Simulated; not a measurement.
# Structure of EuTiO₃

EuTiO₃ (space group I4/mcm, No. 140), with a = 5.429 Å and c = 7.842 Å. Cell and atoms were relaxed with PBEsol.

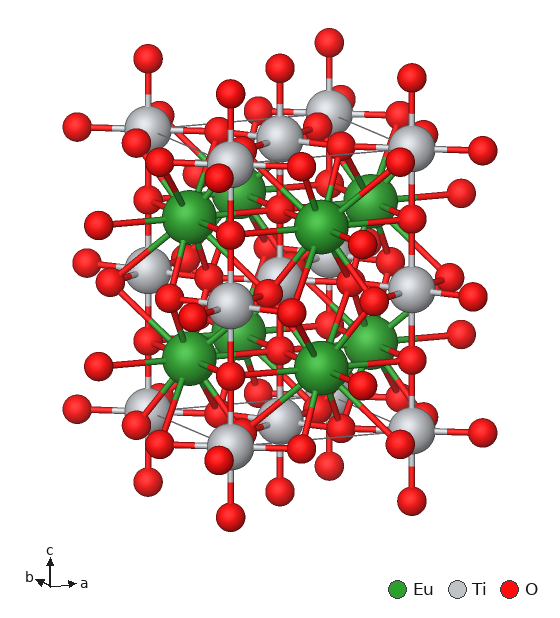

Atoms beyond the cell are drawn where they complete the neighbours of those inside.

Each Eu has twelve O neighbours, eight at 2.49–2.71 Å and four at 3.02 Å, at the corners of a distorted cuboctahedron. Around each Ti lie six O, at the corners of a regular octahedron, 1.96 Å away. The EuO₁₂ cuboctahedra share faces and corners with one another. The TiO₆ octahedra share corners with one another. Each O is bound to four Eu and two Ti. The bonds link all atoms into one three-dimensional net.

The conventional cell holds 4 formula units in 231.1 Å³, which makes a density of 7.12 g/cm³.

Cost of the run (cell relaxation, PBEsol, spin-polarised, EuTiO3, 10 atoms, k-mesh 12×12×12, cutoff 420 eV): 20 s of wall time on 1 × NVIDIA GB200 (shared by up to 2 runs) with 16 threads of Arm Neoverse V2, shared host.
